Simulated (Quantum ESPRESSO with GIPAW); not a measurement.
# Solid-state NMR of BP by GIPAW

Wanted: NMR shieldings for each site of BP.

Calculated with Quantum ESPRESSO with GIPAW 8.0dev (patched build); DFT, PBEsol, plane-wave PAW (pslibrary 1.0.0 recipes), scalar-relativistic, GIPAW; a patched development version of the program.

## Step 1: Starting point

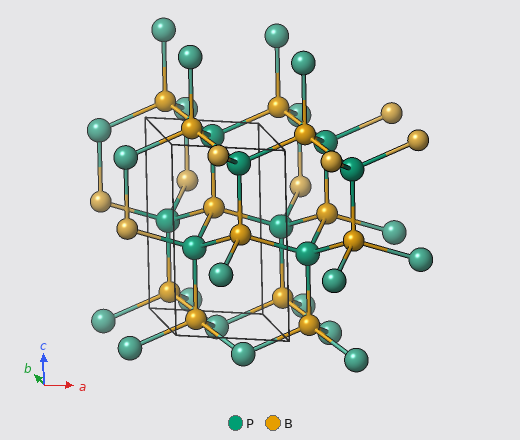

The starting structure, seen slightly off an axis (phosphorus teal, boron orange). 2×2×1 cells are drawn. Some periodic images of atoms are drawn too.

The cell is a computed entry of the Materials Project; it need not be the form that is stable at ambient conditions.

## Step 2: The SCF step

GIPAW is a response on top of the ground state, so the wavefunctions come first. Their errors pass straight into the induced current, hence the tight threshold. No empty states are asked for: the response is solved without them. The mesh has a spacing of 0.19 Å⁻¹ at most. The PAW files were made with ld1.x from the pslibrary 1.0.0 recipes, with GIPAW reconstruction switched on.

Contents of scf.in:

```
&control
  calculation = 'scf'
  prefix = 'x'
  outdir = './tmp/'
  pseudo_dir = './'
/
&system
  ibrav = 0
  nat = 4
  ntyp = 2
  ecutwfc = 55
  ecutrho = 330
  nbnd = 8
/
&electrons
  conv_thr = 1.0d-10
  mixing_beta = 0.7
  electron_maxstep = 100
/
ATOMIC_SPECIES
  P 30.974 P.pbesol-n-kjpaw_psl.1.0.0-gipaw.UPF
  B 10.810 B.pbesol-n-kjpaw_psl.1.0.0-gipaw.UPF
CELL_PARAMETERS angstrom
  3.18831564 0.00000000 0.00000000
  -1.59415782 2.76116234 0.00000000
  0.00000000 0.00000000 5.29007353
ATOMIC_POSITIONS crystal
  P 0.33333333 0.66666667 0.37459266
  P 0.66666667 0.33333333 0.87459266
  B 0.33333333 0.66666667 0.00040734
  B 0.66666667 0.33333333 0.50040734
K_POINTS automatic
  12 12 7 1 1 1
```

Launch:

```sh
> mpirun -np 4 pw.x -nk 4 -in scf.in > scf.out
```

Log:

```text
using ibrav=0 with symmetry is DISCOURAGED, use correct ibrav instead

     bravais-lattice index     =            0
     lattice parameter (alat)  =       6.0250  a.u.
     unit-cell volume          =     314.2762 (a.u.)^3
     number of atoms/cell      =            4
     number of atomic types    =            2
     number of electrons       =        16.00
     number of Kohn-Sham states=            8
     kinetic-energy cutoff     =      55.0000  Ry
     charge density cutoff     =     330.0000  Ry
     scf convergence threshold =      1.0E-10
     mixing beta               =       0.7000
     number of iterations used =            8  plain     mixing
     Exchange-correlation= SLA-PW-PSX-PSC
                           (   1   4  10   8   0   0   0)
[...]
P                 5.00    30.97400     P ( 1.00)
     B                 3.00    10.81000     B ( 1.00)

     12 Sym. Ops. (no inversion) found ( 6 have fractional translation)
[...]
number of k points=   168

     Number of k-points >= 100: set verbosity='high' to print them.

     Dense  grid:    31875 G-vectors     FFT dimensions: (  36,  36,  60)

     Smooth grid:    17381 G-vectors     FFT dimensions: (  30,  30,  48)

     Initial potential from superposition of free atoms

     starting charge      15.9991, renormalised to      16.0000
     Starting wfcs are   16 randomized atomic wfcs

     Self-consistent Calculation

     iteration #  1     ecut=    55.00 Ry     beta= 0.70
     Davidson diagonalization with overlap
     ethr =  1.00E-02,  avg # of iterations =  2.0

     total energy              =    -131.18102250 Ry
     estimated scf accuracy    <       0.26438635 Ry

     iteration #  2     ecut=    55.00 Ry     beta= 0.70
     Davidson diagonalization with overlap
     ethr =  1.65E-03,  avg # of iterations =  2.0

     total energy              =    -131.23280026 Ry
     estimated scf accuracy    <       0.01765926 Ry

     iteration #  3     ecut=    55.00 Ry     beta= 0.70
     Davidson diagonalization with overlap
     ethr =  1.10E-04,  avg # of iterations =  2.0

     total energy              =    -131.23482103 Ry
     estimated scf accuracy    <       0.00095621 Ry

[...]
total energy              =    -131.23541931 Ry
[...]
iteration # 12     ecut=    55.00 Ry     beta= 0.70
     Davidson diagonalization with overlap
     ethr =  2.93E-12,  avg # of iterations =  3.4

     total energy              =    -131.23541931 Ry
     estimated scf accuracy    <          1.0E-09 Ry

     iteration # 13     ecut=    55.00 Ry     beta= 0.70
     Davidson diagonalization with overlap
     ethr =  2.93E-12,  avg # of iterations =  3.0

     End of self-consistent calculation
     [one-electron energies left out]

!    total energy              =    -131.23541931 Ry
     total all-electron energy =     -1465.143805 Ry
     estimated scf accuracy    <          3.9E-12 Ry

     The total energy is the sum of the following terms:
     one-electron contribution =      14.56400274 Ry
     hartree contribution      =       2.53373403 Ry
     xc contribution           =     -14.69442161 Ry
     ewald contribution        =     -41.96275006 Ry
     one-center paw contrib.   =     -91.67598441 Ry

     convergence has been achieved in  13 iterations
[...]
JOB DONE.
```

Run time: 44 s. Hardware: 4 MPI ranks of Arm Neoverse N1, shared host; peak memory 0.58 GiB.

It converged in 13 cycles to an estimated accuracy of 4e-12 Ry, on 168 irreducible k-points.

## Step 3: Magnetic response

The job finds the current that a weak uniform field induces (applied as a long wave, q_gipaw) and the field that this current makes at each nucleus. On atoms with p or d valence electrons much of the paramagnetic part arises close to the nucleus, where the PAW partial waves rebuild the true states. pawproj makes the reconstruction use the PAW data sets' own projectors.

Contents of nmr.in:

```
&inputgipaw
  job = 'nmr'
  prefix = 'x'
  tmp_dir = './tmp/'
  restart_mode = 'from_scratch'
  verbosity = 'low'
  q_gipaw = 0.01
  spline_ps = .true.
  conv_threshold = 1.0d-11
  use_nmr_macroscopic_shape = .false.
  pawproj(1) = .true.
  pawproj(2) = .true.
/
```

Launch:

```sh
> mpirun -np 4 gipaw.x -in nmr.in > nmr.out
```

Log:

```text
[banner, memory and clock lines left out]
[a note of our patched build left out]

     Parallelizing q-star over 1 images

     IMPORTANT: XC functional enforced from input :
     Exchange-correlation= PBESOL
                           (   1   4  10   8   0   0   0)
     Any further DFT definition will be discarded
     Please, verify this is what you really want

[...]
WARNING: some symmetry operations do not permute x, y and z, so the susceptibility and the shape term are
     wrong: all shieldings move alike (in wurtzite BN nosym gave 13 and 6 ppm more at 3 and 6 points an axis).
     Run pw.x with nosym, and raise the mesh until the susceptibility stays

     alpha_pv=     31.3836 eV

     spline_ps is .false., expect some extrapolation errors

     q-space interpolation up to    66.00 Rydberg

     GIPAW job: nmr
     NMR macroscopic correction: no
[...]
Computing the magnetic susceptibility     isolve=0    ethr=  0.1000E-10
     Starting from scratch
     k-point #    1 of   168      pool #  1    cpu time:       1.2
[...]
End of magnetic susceptibility calculation

     f-sum rule (1st term):
           -16.6364          0.0000          0.0000
            -0.0000        -16.6364          0.0000
             0.0000          0.0000        -16.6395

     f-sum rule (2nd term):
            -0.1580         -0.0000         -0.0000
            -0.0000         -0.1580         -0.0000
            -0.0000         -0.0000         -0.1577

     f-sum rule (should be   -16.7972):
           -16.7945          0.0000          0.0000
            -0.0000        -16.7945          0.0000
            -0.0000         -0.0000        -16.7972

[... susceptibilities left out ...]
     Contributions to the NMR chemical shifts: -------------------------------

     Macroscopic shape contribution in ppm:                    0.00
             0.0000          0.0000          0.0000
             0.0000          0.0000          0.0000
             0.0000          0.0000          0.0000

     Core contribution in ppm:

     Atom  1  P   pos: ( -0.000000  0.577350  0.621527)  core sigma:         907.87
     Atom  2  P   pos: (  0.500000  0.288675  1.451130)  core sigma:         907.87
     Atom  3  B   pos: ( -0.000000  0.577350  0.000676)  core sigma:         164.77
     Atom  4  B   pos: (  0.500000  0.288675  0.830279)  core sigma:         164.77

     Bare contribution in ppm:

     Atom  1  P   pos: ( -0.000000  0.577350  0.621527)  bare sigma:          -7.44
[...]
Atom  2  P   pos: (  0.500000  0.288675  1.451130)  bare sigma:          -7.44
[...]
Atom  3  B   pos: ( -0.000000  0.577350  0.000676)  bare sigma:         -14.36
[...]
Atom  4  B   pos: (  0.500000  0.288675  0.830279)  bare sigma:         -14.36
[...]
Diamagnetic contribution in ppm:

     Atom  1  P   pos: ( -0.000000  0.577350  0.621527)  dia sigma:          -2.50
[...]
Atom  2  P   pos: (  0.500000  0.288675  1.451130)  dia sigma:          -2.50
[...]
Atom  3  B   pos: ( -0.000000  0.577350  0.000676)  dia sigma:           3.19
[...]
Atom  4  B   pos: (  0.500000  0.288675  0.830279)  dia sigma:           3.19
[...]
Paramagnetic contribution in ppm:

     Atom  1  P   pos: ( -0.000000  0.577350  0.621527)  para sigma:        -515.47
[...]
Atom  2  P   pos: (  0.500000  0.288675  1.451130)  para sigma:        -515.47
[...]
Atom  3  B   pos: ( -0.000000  0.577350  0.000676)  para sigma:         -19.62
[...]
Atom  4  B   pos: (  0.500000  0.288675  0.830279)  para sigma:         -19.62
[...]
Paramagnetic US occ-occ contribution in ppm:

     Atom  1  P   pos: ( -0.000000  0.577350  0.621527)  para_oo sigma:          -0.35
[...]
Atom  2  P   pos: (  0.500000  0.288675  1.451130)  para_oo sigma:          -0.35
[...]
Atom  3  B   pos: ( -0.000000  0.577350  0.000676)  para_oo sigma:          -0.21
[...]
Atom  4  B   pos: (  0.500000  0.288675  0.830279)  para_oo sigma:          -0.21
[...]
Paramagnetic US L_R Q_R contribution in ppm:

     Atom  1  P   pos: ( -0.000000  0.577350  0.621527)  para_lq sigma:          69.43
[...]
Atom  2  P   pos: (  0.500000  0.288675  1.451130)  para_lq sigma:          69.43
[...]
Atom  3  B   pos: ( -0.000000  0.577350  0.000676)  para_lq sigma:          -2.60
[...]
Atom  4  B   pos: (  0.500000  0.288675  0.830279)  para_lq sigma:          -2.60
[...]
Total NMR chemical shifts in ppm: ---------------------------------------
     (adopting the Simpson convention for anisotropy and asymmetry)-----------

     Atom  1  P   pos: ( -0.000000  0.577350  0.621527)  Total sigma:         451.54
           439.1426          0.0000         -0.0000
             0.0000        439.1426          0.0000
            -0.0000          0.0000        476.3266

     P       1    anisotropy:     37.18    eta:    0.0000
[...]
Atom  2  P   pos: (  0.500000  0.288675  1.451130)  Total sigma:         451.54
[... its tensor is left out ...]
     Atom  3  B   pos: ( -0.000000  0.577350  0.000676)  Total sigma:         131.17
           128.6555          0.0000          0.0000
             0.0000        128.6555         -0.0000
             0.0000         -0.0000        136.1955

     B       3    anisotropy:      7.54    eta:    0.0000
[...]
Atom  4  B   pos: (  0.500000  0.288675  0.830279)  Total sigma:         131.17
[... its tensor is left out ...]
```

Run time: 8.3 min. Hardware: 4 MPI ranks; peak memory 0.28 GiB; 33 min of CPU time.

The f-sum rule is met to 0.0027 of 16.8 (0.02 %). Converged shieldings require that this miss be small, but a small miss does not prove them. gipaw.x warns that with these symmetry operations the susceptibility and the shape term are unreliable; the other terms are not touched.

From the symmetric part of each tensor, with principal values σ11 ≤ σ22 ≤ σ33: σ_iso is their mean, the span is σ33 − σ11 and the skew 3(σ_iso − σ22)/span. (gipaw.x prints an anisotropy in another convention.)

```
site  atom no.  atoms in cell  σ_iso (ppm)  span (ppm)  skew
   P         1              2        451.5        37.2  1.00
   B         3              2        131.2         7.5  1.00
```

The macroscopic shape term is switched off. For a spherical sample the valence susceptibility of this run would add about 6 ppm to every site, a rough estimate, since the susceptibility converges slowly and lacks part of the PAW terms, above all in hexagonal and trigonal cells. Differences within the crystal don't depend on it, but shieldings of different compounds can't be compared to better than a few ppm without it.

An axis of order three or more runs through P and B, so two principal values coincide and the skew is ±1. In this run the largest span is that of P (site symmetry 3m), with principal values 439.1, 439.1 and 476.3 ppm.

How the isotropic values are made up (ppm). The core part is that of the free atom's core; bare is the current of the smooth valence states; the last two are what the PAW spheres add to the diamagnetic and the paramagnetic current:

```
site   core   bare  reconstruction, dia  reconstruction, para
   P  907.9   -7.4                 -2.5                -446.4
   B  164.8  -14.4                  3.2                 -22.4
```

11B also has a quadrupolar coupling here. It is not given: on PAW files the efg job of this gipaw.x leaves out the augmentation charge of neighbouring atoms and can miss by tens of per cent.

## Step 4: NMR parameters by site

A shielding is counted from the bare nucleus and a shift from a reference compound, with the opposite sign. Here the reference is a mean over several measured solids, with the slope held at one.

To turn shieldings into shifts, lines fitted to measured solids are used. 11B: δ = (95.8 − σ), zero at BF3.Et2O, fitted to 4 measured values, from BN, Ca(BH4)2 and LiBH4, with a scatter of 2.2 ppm r.m.s., with σ taken with the shape term of a sphere (6.3 ppm here). Kinds of site that fitted badly were split off after the misses were seen, so the scatter is that of the points kept.

Covalently bonded atoms count as neighbours within 1.18 times the sum of their radii. Otherwise a cation's neighbours lie within 1.2 times its shortest bond (1.3 for large cations, each anion's radius taken off where they differ), and an anion's are the cations that count it.

```
site  atom no.  atoms in cell  surroundings     bonds (Å)  δ_iso (ppm)
   P         1              2           PB4  1.96 to 1.98            -
   B         3              2           BP4  1.96 to 1.98        -41.7
```

## Step 5: What the settings change

Each row names what was changed: another mesh tests the sampling of the zone; GIPAW's default projectors test the reconstruction; non-relativistic files show the scalar-relativistic share; another cutoff tests the basis.

Changes of σ_iso (ppm) against the run above (PBEsol, cutoffs 55 and 330 Ry, mesh 12×12×7, 36 min). Times are CPU times of pw.x and gipaw.x together, on 4 MPI ranks of Arm Neoverse N1, shared host; on a shared host they are rough. A run is marked as doubtful where the f-sum miss passes 0.015 electrons, or that much for each three atoms in larger cells (with Tl, Pb, Hg, Bi or Sn a third of that, or a mesh spacing over 0.26 Å⁻¹), or where the susceptibility is unphysically large.

```
                   run  CPU time  f-sum miss     P     B
          mesh 16×16×9    79 min      2.0e-4  -0.0  -0.0
GIPAW's own projectors    37 min      0.0027  +0.0  +0.0
non-relativistic files    36 min      0.0026  +0.8  +0.4
 cutoffs 45 and 330 Ry    25 min      0.0030  +0.0  -0.2
   mesh 8×8×4 (marked)   9.3 min       0.051  -0.6  +0.4
```

The largest move is +0.8 ppm, on P, from non-relativistic files.

## Step 6: Summary of results

* 11B shift: -41.7 ppm
* 31P shielding without shape term: 451.5 ppm

**Reading.** 11B has one site (BP4), with isotropic shift -41.7 ppm. Going to mesh 16×16×9 changes no isotropic shielding by more than 0.02 ppm, so the main run is converged in that respect. A higher cutoff was not carried through on these files. The cheaper run with cutoffs 45 and 330 Ry takes about 70 % of the time and is off by 0.15 ppm on B. This build of gipaw.x prints that it is not audited and that its numbers are no references by themselves. It also reports spline_ps as false although the input sets it; why was not traced. The sphere term behind these shifts is unreliable in hexagonal and trigonal cells, by up to a few ppm.

[Banner, clock, file and message-heading lines were taken out of the pw.x and gipaw.x logs.]

[Logs are printed without paths, hosts, clocks, repeated set-up lines and the standing remarks that a program may print on its own settings, such as how far it seeks lower states.]

[Hosts, paths, dates, database ids (printed as entryN), source tags and the programs' standing remarks are cut or masked in the printed files.]

[Where no reference line passes its bar on scatter, no shift is given, so a measured shift of this compound may stand uncompared.]
